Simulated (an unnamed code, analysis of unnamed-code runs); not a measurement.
# Reproducing a measured hyperfine coupling: H centre (neutral interstitial F) in BaF2

Subject: H centre (neutral interstitial F) in BaF2. Wanted: its hyperfine coupling, in one set-up (PBEsol, 96-site cell, PBEsol lattice, 420 eV, k: the single point 1/4 1/4 1/4 then 2x2x2 shifted 0.5 0.5 0.5). The model is a cell of 96 host atoms with 1 F put in. The isotropic coupling follows from the spin density at the nucleus, the nuclear g-factor and the total spin. A local or semilocal functional is the cheapest first rung.

What was measured. 19F on the interstitial side, contact part, printed as 265 G: 742.7 MHz, by EPR (spin resonance) (quoted in “Geometry and charge distribution of H centres in the fluorite structure”, 1981, S Parker, K S Song, C R A Catlow and A M Stoneham, quoting earlier work (1974)). 19F on the lattice side, contact part, printed as 246 G: 689.4 MHz, by EPR (spin resonance) (quoted in “Geometry and charge distribution of H centres in the fluorite structure”, 1981, S Parker, K S Song, C R A Catlow and A M Stoneham, quoting earlier work (1974)). The runs below try to reproduce this.

Program: the unnamed code. Level of theory: plane-wave PAW DFT, PBEsol; relaxation of all atoms of a defect supercell. Results are calculated unless marked as measured.

## (1) Set-up

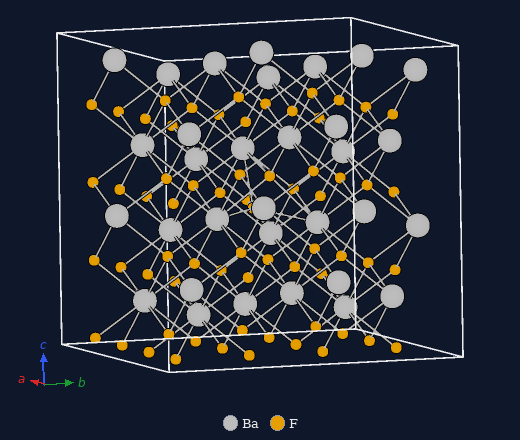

Start, viewed slightly off an axis; barium light grey, fluorine orange.

The cell holds 97 atoms: 32 Ba and 65 F. Cell: a = 12.276 Å, b = 12.276 Å, c = 12.276 Å, α = 90.0°, β = 90.0°, γ = 90.0°. It derives from BaF2 (space group Fm-3m). Nearest the centre at fractional (0.338, 0.338, 0.338): F97 at 0.79 Å, F12 at 1.14 Å, Ba27 at 2.51 Å, Ba16 at 2.51 Å, Ba50 at 2.51 Å, F8 at 2.69 Å, F6 at 2.69 Å, F7 at 2.69 Å.

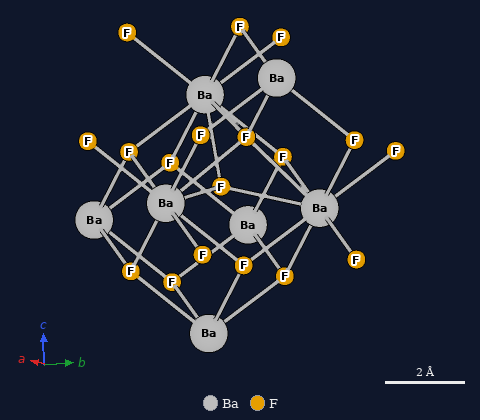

The atoms within 5 Å of the centre.

The host's primitive cell comes from a first run (plane-wave PAW DFT, PBEsol; relaxation of the host's cell and atoms): vectors of 4.340, 4.340 and 4.340 Å. That is 19.27 Å³ an atom, 3.0 % under the diffraction cell's volume. The supercell is built on it.

## (2) Relaxation, charge 0

Every later number rests on the structure around the defect, so the atoms are relaxed at the host's lattice first.

File relax/input.yaml:

```yaml
relax:
  f_tol: 0.02
  max_steps: 80
  escape_saddle: false
crystal:
  lattice:
    - [12.27562132, 0.0, 0.0]
    - [0.0, 12.27562132, 0.0]
    - [0.0, 0.0, 12.27562132]
  atoms:
    - { symbol: Ba, position: [0.0, 0.0, 0.0] }
    - { symbol: Ba, position: [0.0, 0.25, 0.25] }
    - { symbol: Ba, position: [0.25, 0.0, 0.25] }
    - { symbol: Ba, position: [0.25, 0.25, 0.0] }
    - { symbol: F, position: [0.125, 0.125, 0.125] }
    - { symbol: F, position: [0.125, 0.375, 0.375] }
    - { symbol: F, position: [0.375, 0.125, 0.375] }
    - { symbol: F, position: [0.375, 0.375, 0.125] }
    - { symbol: F, position: [0.125, 0.125, 0.375] }
    - { symbol: F, position: [0.125, 0.375, 0.125] }
    - { symbol: F, position: [0.375, 0.125, 0.125] }
    - { symbol: F, position: [0.391463525, 0.391463525, 0.391463525] }
[... 3 atom lines left out ...]
    - { symbol: Ba, position: [0.25, 0.25, 0.5] }
    - { symbol: F, position: [0.125, 0.125, 0.625] }
[... 2 atom lines left out ...]
    - { symbol: F, position: [0.375, 0.375, 0.625] }
[... 1 atom line left out ...]
    - { symbol: F, position: [0.125, 0.375, 0.625] }
    - { symbol: F, position: [0.375, 0.125, 0.625] }
[... 3 atom lines left out ...]
    - { symbol: Ba, position: [0.25, 0.5, 0.25] }
[... 1 atom line left out ...]
    - { symbol: F, position: [0.125, 0.625, 0.125] }
[... 1 atom line left out ...]
    - { symbol: F, position: [0.375, 0.625, 0.375] }
[... 1 atom line left out ...]
    - { symbol: F, position: [0.125, 0.625, 0.375] }
[... 1 atom line left out ...]
    - { symbol: F, position: [0.375, 0.625, 0.125] }
    - { symbol: F, position: [0.375, 0.875, 0.375] }
    - { symbol: Ba, position: [0.0, 0.5, 0.5] }
[... 1 atom line left out ...]
    - { symbol: Ba, position: [0.25, 0.5, 0.75] }
    - { symbol: Ba, position: [0.25, 0.75, 0.5] }
    - { symbol: F, position: [0.125, 0.625, 0.625] }
[... 5 atom lines left out ...]
    - { symbol: F, position: [0.375, 0.625, 0.625] }
[... 2 atom lines left out ...]
    - { symbol: Ba, position: [0.5, 0.25, 0.25] }
[... 2 atom lines left out ...]
    - { symbol: F, position: [0.625, 0.125, 0.125] }
    - { symbol: F, position: [0.625, 0.375, 0.375] }
[... 2 atom lines left out ...]
    - { symbol: F, position: [0.625, 0.125, 0.375] }
    - { symbol: F, position: [0.625, 0.375, 0.125] }
[... 1 atom line left out ...]
    - { symbol: F, position: [0.875, 0.375, 0.375] }
    - { symbol: Ba, position: [0.5, 0.0, 0.5] }
    - { symbol: Ba, position: [0.5, 0.25, 0.75] }
[... 1 atom line left out ...]
    - { symbol: Ba, position: [0.75, 0.25, 0.5] }
    - { symbol: F, position: [0.625, 0.125, 0.625] }
[... 4 atom lines left out ...]
    - { symbol: F, position: [0.625, 0.375, 0.625] }
[... 2 atom lines left out ...]
    - { symbol: Ba, position: [0.5, 0.5, 0.0] }
    - { symbol: Ba, position: [0.5, 0.75, 0.25] }
    - { symbol: Ba, position: [0.75, 0.5, 0.25] }
[... 1 atom line left out ...]
    - { symbol: F, position: [0.625, 0.625, 0.125] }
[... 3 atom lines left out ...]
    - { symbol: F, position: [0.625, 0.625, 0.375] }
[... 3 atom lines left out ...]
    - { symbol: Ba, position: [0.5, 0.5, 0.5] }
[... 11 atom lines left out ...]
    - { symbol: F, position: [0.300504, 0.300504, 0.300504] }
basis:
  ecutwfc: 420
  xc_grid: 2
hamiltonian:
  xc: pbesol
kpoints:
  mp_grid: { grid: [1, 1, 1], shift: [0.25, 0.25, 0.25] }
magnetization:
  spin_polarized: true
  initial_magnetization: 1
  spin_locking: { lock_magnetization: hard }
scf:
  occupations: { method: fermi_dirac, width: 0.01 }
  max_iter: 120
output:
  forces: true
checkpoint:
  write: "../relax.run"
  compress: false
  write_wavefunctions: true
  write_every: 100000
```

Run with:

```bash
$ dft run input.yaml --threads 4 --pin off --max-ram 14131MiB --backend cpu --events-out ev --progress --plain --runs-dir out
```

Numbers of over 12 decimals in the logs are rounded to 6 here.

Log:

```text
[... repeated set-up lines and file paths are left out, and long positions are rounded to six places ...]
Engine: dft, x86_64-unknown-linux-gnu
Pseudopotentials: kind: paw
Pseudopotential: Ba, paw, valence charge 10, recommended cutoff 420 eV (normal), Ba.paw
Pseudopotential: F, paw, valence charge 7, recommended cutoff 420 eV (normal), F.paw
Functional definition: PBEsol
  exchange = pbesol_x
  correlation = pbesol_c
Crystal: 97 atoms, lattice volume = 1849.824 Å³
Basis set: ecut = 420 eV, 36137 PW (Γ), exchange–correlation on 180×180×180 points (8 copies of the dense FFT grid, shifted against one another)
Bands: 485, of which v1, the nominal top of the filled ones, is band 388 counted from 1 (387 counted from 0)
Symmetry: 6 space group operations
Space group: R3m (ITA 160), of the structure as read, at distance tolerance 1.2e-4 Å
Magnetic group: BNS 160.65 (UNI 1295), of the structure as read, at distance tolerance 1.2e-4 Å
k-points: 1
Non-local potential: Ba, projectors of the file, l = 0: 3, l = 1: 2, l = 2: 2, l = 3: 2
Non-local potential: F, projectors of the file, l = 0: 2, l = 1: 2, l = 2: 1
PAW form: soft (Blöchl's): semilocal exchange-correlation on the pseudo side does not see the compensation charge
PAW frozen core: Ba, regenerated for the run's functional, and the local potential with it (the file was generated under x = pbe(κ = 0.804, μ = 0.219515), c = pbe(β = 0.066725))
PAW frozen core: F, regenerated for the run's functional, and the local potential with it (the file was generated under x = pbe(κ = 0.804, μ = 0.219515), c = pbe(β = 0.066725))
PAW one-centre angular grid: Ba, 194 points (default); XC on 64 Gauss nodes
PAW one-centre angular grid: F, 110 points (default); XC on 64 Gauss nodes
Initial density: superposition of atomic densities (chi_scale 0.1, normalization cell, long waves kept (reshape's long-wave potential 0.34 eV rms))
Starting moments: Σ|m| = 1 μB on 97 of 97 sites
Initial wavefunctions: pseudopotential atomic-orbital guess
Functional: x = pbesol(κ = 0.804, μ = 0.123457), c = pbesol(β = 0.046)
SCF iter   1: F=—  HF=-239932.191062 eV  |F-HF|=—  |Δ(HF+E_count)|=         —  Δρ=8.02e-2 (↑7.83e-2 ↓8.02e-2)  dr2=4.17e2  dr2_m=6.93e-1  M=1.000 μB ∫|m|=1.063 μB  β_m=0.30  ethr=3.10e-3  ⟨swp⟩=7.0  Hψ=4830  notcnv=0  defer=134
preconditioner: auto → Resta (q_TF=auto, 2.360 Å⁻¹)  ε∞=4.8  [insulator: Δε(μ)=0.301 eV  Ē_g=10.715 eV  σ=0.010 eV  W_gap=1.00  n_scr=436 (ndim 8)  ℏωp=20.8 eV  f_vac=0.000  D(μ)=0.00/eV (n_scr^D=0)  ε∞_Penn≈4.8]
spin=Collinear: Resta preconditioning applied to the charge; magnetization (m = ρ↑ − ρ↓) channel mixes plain (no charge-response kernel on spin).
SCF iter   2: F=—  HF=-239842.939658 eV  |F-HF|=—  |Δ(HF+E_count)|=    8.93e1  Δρ=2.21e-2 (↑2.01e-2 ↓2.21e-2)  dr2=5.54e1  dr2_m=7.28e-1  M=1.000 μB ∫|m|=1.106 μB  β_m=0.35  ethr=3.10e-3  ⟨swp⟩=4.0  Hψ=2263  notcnv=0  defer=177
SCF iter   3: F=—  HF=-239830.561946 eV  |F-HF|=—  |Δ(HF+E_count)|=    1.24e1  Δρ=1.20e-2 (↑1.11e-2 ↓1.20e-2)  dr2=1.92e1  dr2_m=2.80e-1  M=1.000 μB ∫|m|=1.096 μB  β_m=0.68  ethr=3.10e-3  ⟨swp⟩=3.0  Hψ=1524  notcnv=0  defer=186
SCF iter   4: F=—  HF=-239824.940504 eV  |F-HF|=—  |Δ(HF+E_count)|=    5.62e0  Δρ=1.47e-2 (↑5.55e-3 ↓1.47e-2)  dr2=5.46e0  dr2_m=5.03e-1  M=1.000 μB ∫|m|=1.103 μB  β_m=0.57  ethr=2.47e-3  ⟨swp⟩=4.5  Hψ=1918  notcnv=0  defer=186
SCF iter   5: F=—  HF=-239824.225875 eV  |F-HF|=—  |Δ(HF+E_count)|=   7.15e-1  Δρ=2.83e-3 (↑2.61e-3 ↓2.83e-3)  dr2=6.09e-1  dr2_m=3.03e-3  M=1.000 μB ∫|m|=1.101 μB  β_m=0.70  ethr=7.04e-4  ⟨swp⟩=2.5  Hψ=1869  notcnv=0  defer=186
SCF iter   6: F=—  HF=-239824.492080 eV  |F-HF|=—  |Δ(HF+E_count)|=   2.66e-1  Δρ=1.38e-3 (↑1.26e-3 ↓1.38e-3)  dr2=1.25e-1  dr2_m=5.01e-4  M=1.000 μB ∫|m|=1.104 μB  β_m=0.73  ethr=7.86e-5  ⟨swp⟩=4.5  Hψ=1883  notcnv=0  defer=186
SCF iter   7: F=—  HF=-239824.600581 eV  |F-HF|=—  |Δ(HF+E_count)|=   1.09e-1  Δρ=9.37e-4 (↑7.25e-4 ↓9.37e-4)  dr2=3.84e-2  dr2_m=6.42e-4  M=1.000 μB ∫|m|=1.104 μB  β_m=0.68  ethr=1.61e-5  ⟨swp⟩=5.5  Hψ=1559  notcnv=0  defer=186
SCF iter   8: F=—  HF=-239824.635833 eV  |F-HF|=—  |Δ(HF+E_count)|=   3.53e-2  Δρ=2.74e-4 (↑1.84e-4 ↓2.74e-4)  dr2=3.43e-3  dr2_m=1.41e-4  M=1.000 μB ∫|m|=1.104 μB  β_m=0.84  ethr=4.96e-6  ⟨swp⟩=4.0  Hψ=1851  notcnv=0  defer=186
SCF iter   9: F=—  HF=-239824.652349 eV  |F-HF|=—  |Δ(HF+E_count)|=   1.65e-2  Δρ=2.47e-4 (↑1.52e-4 ↓2.47e-4)  dr2=1.86e-3  dr2_m=8.04e-5  M=1.000 μB ∫|m|=1.104 μB  β_m=0.67  ethr=4.43e-7  ⟨swp⟩=4.0  Hψ=1968  notcnv=0  defer=186
SCF iter  10: F=—  HF=-239824.653014 eV  |F-HF|=—  |Δ(HF+E_count)|=   6.64e-4  Δρ=4.50e-5 (↑2.81e-5 ↓4.50e-5)  dr2=7.57e-5  dr2_m=3.30e-6  M=1.000 μB ∫|m|=1.104 μB  β_m=0.77  ethr=2.40e-7  ⟨swp⟩=3.0  Hψ=1572  notcnv=0  defer=186
SCF iter  11: F=—  HF=-239824.653270 eV  |F-HF|=—  |Δ(HF+E_count)|=   2.56e-4  Δρ=1.88e-5 (↑1.47e-5 ↓1.88e-5)  dr2=1.33e-5  dr2_m=5.17e-7  M=1.000 μB ∫|m|=1.104 μB  β_m=0.76  ethr=9.77e-9  ⟨swp⟩=2.0  Hψ=1568  notcnv=0  defer=186
SCF iter  12: F=-239824.653307 eV  HF=-239824.653303 eV  |F-HF|=4.02e-6  |Δ(HF+E_count)|=   3.34e-5  Δρ=9.61e-6 (↑9.33e-6 ↓9.61e-6)  dr2=4.22e-6  dr2_m=5.68e-8  M=1.000 μB ∫|m|=1.103 μB  ethr=1.29e-9  ⟨swp⟩=4.0  Hψ=2466  notcnv=0
SCF 1 converged in 12 iterations: F = -239824.653307 eV  dr2 = 4.22e-6
  greatest PAW one-centre occupation: 0.956 electrons in one spin orbital (limit 2), on the Ba atom at site 84 (counted from 0), in its partial waves of l = 0
relax step   1: F+E_penalty+E_count = -239824.65330738 eV  Δ(F+E_penalty+E_count) = +0.000e0 eV  max|allowed force component| = 9.190e-1 eV/Å  Δτ_max = 0.0000 Å  (12 SCF iters, dr2 threshold 1.00e-5 eV, accepted)
[... the SCF cycles and remarks between the steps are left out from here to the last step ...]
relax step   2: F+E_penalty+E_count = -239824.84749511 eV  Δ(F+E_penalty+E_count) = -1.942e-1 eV  max|allowed force component| = 4.129e-1 eV/Å  Δτ_max = 0.1949 Å  (7 SCF iters, dr2 threshold 5.28e-5 eV, accepted)
relax step   3: F+E_penalty+E_count = -239825.06172292 eV  Δ(F+E_penalty+E_count) = -2.142e-1 eV  max|allowed force component| = 7.293e-2 eV/Å  Δτ_max = 0.2000 Å  (9 SCF iters, dr2 threshold 1.07e-5 eV, accepted)
relax step   4: F+E_penalty+E_count = -239825.07854625 eV  Δ(F+E_penalty+E_count) = -1.682e-2 eV  max|allowed force component| = 4.619e-2 eV/Å  Δτ_max = 0.1266 Å  (10 SCF iters, accepted)
relax step   5: F+E_penalty+E_count = -239825.08186206 eV  Δ(F+E_penalty+E_count) = -3.316e-3 eV  max|allowed force component| = 6.726e-2 eV/Å  Δτ_max = 0.0463 Å  (10 SCF iters, accepted)
relax step   6: F+E_penalty+E_count = -239825.08123101 eV  Δ(F+E_penalty+E_count) = +6.310e-4 eV  max|allowed force component| = 7.425e-2 eV/Å  Δτ_max = 0.0164 Å  (8 SCF iters, dr2 threshold 1.81e-6 eV, rejected (line search))
SCF iter   1: F=—  HF=-239825.084979 eV  |F-HF|=—  |Δ(HF+E_count)|=         —  Δρ=8.33e-4 (↑3.15e-4 ↓8.33e-4)  dr2=1.61e-2  dr2_m=2.55e-3  M=1.000 μB ∫|m|=1.103 μB  β_m=0.30  ethr=2.26e-5  ⟨swp⟩=5.0  Hψ=2314  notcnv=0  defer=186
SCF iter   2: F=—  HF=-239825.082985 eV  |F-HF|=—  |Δ(HF+E_count)|=   1.99e-3  Δρ=3.92e-4 (↑2.42e-4 ↓3.92e-4)  dr2=3.41e-3  dr2_m=4.92e-4  M=1.000 μB ∫|m|=1.103 μB  β_m=0.34  ethr=2.08e-6  ⟨swp⟩=2.0  Hψ=1828  notcnv=0  defer=186
SCF iter   3: F=—  HF=-239825.082496 eV  |F-HF|=—  |Δ(HF+E_count)|=   4.89e-4  Δρ=2.63e-4 (↑1.32e-4 ↓2.63e-4)  dr2=1.42e-3  dr2_m=2.71e-4  M=1.000 μB ∫|m|=1.103 μB  β_m=0.49  ethr=4.40e-7  ⟨swp⟩=2.0  Hψ=1496  notcnv=0  defer=186
SCF iter   4: F=—  HF=-239825.082316 eV  |F-HF|=—  |Δ(HF+E_count)|=   1.79e-4  Δρ=5.25e-5 (↑2.64e-5 ↓5.25e-5)  dr2=4.92e-5  dr2_m=9.94e-6  M=1.000 μB ∫|m|=1.103 μB  β_m=0.55  ethr=1.84e-7  ⟨swp⟩=2.0  Hψ=1496  notcnv=0  defer=186
SCF iter   5: F=—  HF=-239825.085952 eV  |F-HF|=—  |Δ(HF+E_count)|=   3.64e-3  Δρ=2.77e-5 (↑1.35e-5 ↓2.77e-5)  dr2=1.91e-5  dr2_m=2.51e-6  M=1.000 μB ∫|m|=1.104 μB  β_m=0.57  ethr=6.35e-9  ⟨swp⟩=2.0  Hψ=1495  notcnv=0  defer=186
SCF iter   6: F=—  HF=-239825.085952 eV  |F-HF|=—  |Δ(HF+E_count)|=   2.16e-7  Δρ=1.12e-5 (↑5.91e-6 ↓1.12e-5)  dr2=3.92e-6  dr2_m=3.10e-7  M=1.000 μB ∫|m|=1.104 μB  β_m=0.51  ethr=2.47e-9  ⟨swp⟩=2.0  Hψ=1495  notcnv=0  defer=186
SCF iter   7: F=—  HF=-239825.085952 eV  |F-HF|=—  |Δ(HF+E_count)|=   1.93e-7  Δρ=3.49e-6 (↑2.12e-6 ↓3.49e-6)  dr2=4.12e-7  dr2_m=4.41e-8  M=1.000 μB ∫|m|=1.104 μB  β_m=0.72  ethr=5.06e-10  ⟨swp⟩=2.0  Hψ=1495  notcnv=0  defer=186
iter 8 did not close the SCF: its close was put off for a magnetic moment that had not settled (scf_convergence_deferred on its scf_iter line)
SCF iter   8: F=-239825.085952 eV  HF=-239825.085952 eV  |F-HF|=1.13e-8  |Δ(HF+E_count)|=   3.66e-7  Δρ=1.38e-6 (↑1.00e-6 ↓1.38e-6)  dr2=6.28e-8  dr2_m=3.59e-9  M=1.000 μB ∫|m|=1.104 μB  β_m=0.67  ethr=1.29e-11  ⟨swp⟩=3.5  Hψ=2694  notcnv=0
SCF iter   9: F=-239825.085952 eV  HF=-239825.085952 eV  |F-HF|=2.12e-9  |Δ(HF+E_count)|=   1.72e-8  Δρ=6.37e-7 (↑4.67e-7 ↓6.37e-7)  dr2=1.42e-8  dr2_m=7.92e-10  M=1.000 μB ∫|m|=1.104 μB  ethr=8.10e-12  ⟨swp⟩=1.0  Hψ=2473  notcnv=0
SCF 7 converged in 9 iterations: F = -239825.085952 eV  dr2 = 1.42e-8
relax step   7: F+E_penalty+E_count = -239825.08595206 eV  Δ(F+E_penalty+E_count) = -4.090e-3 eV  max|allowed force component| = 7.585e-3 eV/Å  Δτ_max = 0.0079 Å  (9 SCF iters, accepted)
NSCF: frozen V_eff on 1 k-points
the band table was solved once a step of the walk had ended and its energy, with any forces and stress, was formed, with the checks that follow a solve (3597 applications of the Hamiltonian). They found nothing against the state; [...]
SCF converged after 9 iterations
Stability checked in part: among states of this total moment the steps that led to this state did not find it unstable. No probe was made; neither looks for a lower state of another moment (fixed_total_moment; see scf.lower_state_search)
Magnetization: 1.0000 μB (388.0000 up, 387.0000 down)
Absolute magnetization: 1.1047 μB (∫|ρ↑−ρ↓|, with the PAW one-centre terms)
Spin contamination: 0.0022 ħ² per cell (⟨S²⟩ above its minimum at these occupations)
Per-site moments (μB) at R_I (Å): [(0.000563777, 1.095357), (-0.000245156, 1.093317), (-0.000245156, 1.093317), [... 94 left out ...]
Free energy (F): -239825.085952 eV
Harris-Foulkes:  -239825.085952 eV  (|F-HF|=2.12e-9)
Internal energy: -239825.085952 eV  (E = F + TS)
E sigma→0 (E₀):  -239825.085952 eV
Entropy (-TS):   -0.000000 eV (-0.000 meV/atom)
Fermi energy:    3.595385 (↑ 6.974252, ↓ 3.595316) eV
--- Per-component energies (eV) ---
  E_band       = -3109.984185
  E_kinetic    = 18857.343220
  E_local      = -49408.142849  (includes V_loc(G=0)·N_el)
  E_nonlocal   = 6657.888036
  E_hartree    = 18621.032977
  E_xc         = -10512.230359
  E_vxc        = -11009.076116  (∫ρ·V_xc dr)
  E_paw        = -177073.128167  (= ΣΔE_a)
  E_vpaw       = -5450.198119  (= ΣTr[D̂ρ^β])
  E_aug_tail   = 0.131739  (compensation charges beyond the density's cutoff)
  E_ewald      = -46975.585180
  E_core_change = 7.604632  (= ΣΔE_core)
  E_smearing   = -0.000000  (= −TS)
  E_closure    = -0.000000  (closes the sum)
  Σ components = -239825.085952   (vs F -239825.085952, Δ=0.00e0)
--- Forces (eV/Å), atoms counted from 1 ---
  atom   1  Ba    -0.00052287    -0.00052287    -0.00052287
  atom   2  Ba    -0.00672168    -0.00145115    -0.00145115
  [... 3 atoms left out ...]
  atom   6  F      0.00417773    -0.00238036    -0.00238036
  atom   7  F     -0.00238036     0.00417773    -0.00238036
  atom   8  F     -0.00238036    -0.00238036     0.00417773
  [... 3 atoms left out ...]
  atom  12  F     -0.00409283    -0.00409283    -0.00409283
  [... 3 atoms left out ...]
  atom  16  Ba    -0.00198276    -0.00198276     0.00758465
  [... 10 atoms left out ...]
  atom  27  Ba    -0.00198276     0.00758465    -0.00198276
  [... 3 atoms left out ...]
  atom  31  F      0.00135347     0.00369603     0.00135347
  [... 18 atoms left out ...]
  atom  50  Ba     0.00758465    -0.00198276    -0.00198276
  [... 34 atoms left out ...]
  atom  85  Ba     0.00257624     0.00257624     0.00257624
  [... 11 atoms left out ...]
  atom  97  F      0.00147706     0.00147706     0.00147706
  max |Σ_I F_I| component: 5.98e-6 eV/Å
--- Band table (eV) ---
  k-point 0 ↑: bands = ["-19.5472", "-19.4848", "-19.4291", "-19.4291", [... 477 left out ...] "13.4989", "13.5372", "13.5372", "13.5460"]
  k-point 0 ↓: bands = ["-19.5347", "-19.4752", "-19.4290", "-19.4290", [... 477 left out ...] "13.5027", "13.5388", "13.5388", "13.5494"]
--- Relaxed structure (7 steps of the walk, 6 accepted, 0 SCFs on fresh bases) ---
  F+E_penalty+E_count = -239825.08595206 eV   max|allowed force component| = 7.585e-3 eV/Å
  atoms:
    - { symbol: Ba, position: [0.001583, 0.001583, 0.001583] }
    - { symbol: Ba, position: [0.002440, 0.252267, 0.252267] }
    [... 3 atoms left out ...]
    - { symbol: F, position: [0.117465, 0.381471, 0.381471] }
    - { symbol: F, position: [0.381471, 0.117465, 0.381471] }
    - { symbol: F, position: [0.381471, 0.381471, 0.117465] }
    [... 3 atoms left out ...]
    - { symbol: F, position: [0.375048, 0.375048, 0.375048] }
    [... 3 atoms left out ...]
    - { symbol: Ba, position: [0.246455, 0.246455, 0.499772] }
    [... 10 atoms left out ...]
    - { symbol: Ba, position: [0.246455, 0.499772, 0.246455] }
    [... 3 atoms left out ...]
    - { symbol: F, position: [0.374997, 0.619868, 0.374997] }
    [... 18 atoms left out ...]
    - { symbol: Ba, position: [0.499772, 0.246455, 0.246455] }
    [... 34 atoms left out ...]
    - { symbol: Ba, position: [0.502802, 0.502802, 0.502802] }
    [... 11 atoms left out ...]
    - { symbol: F, position: [0.277729, 0.277729, 0.277729] }
```

The job ended after 8.3 min (4 threads of AMD EPYC 9R14 (Zen 4), shared host; peak memory 8.7 GiB; 32 min of CPU time).

(Part 1 of 2 ends here.)

[Logs are printed without paths, hosts, clocks, repeated set-up lines and the standing remarks that a program may print on its own settings, such as how far it seeks lower states.]

[Hosts, paths, dates, database ids (printed as entryN), source tags and the programs' standing remarks are cut or masked in the printed files.]

[For some hosts the program warned that the k-mesh of the response run may be too coarse for force constants and the static dielectric constant; such warnings are not shown here.]
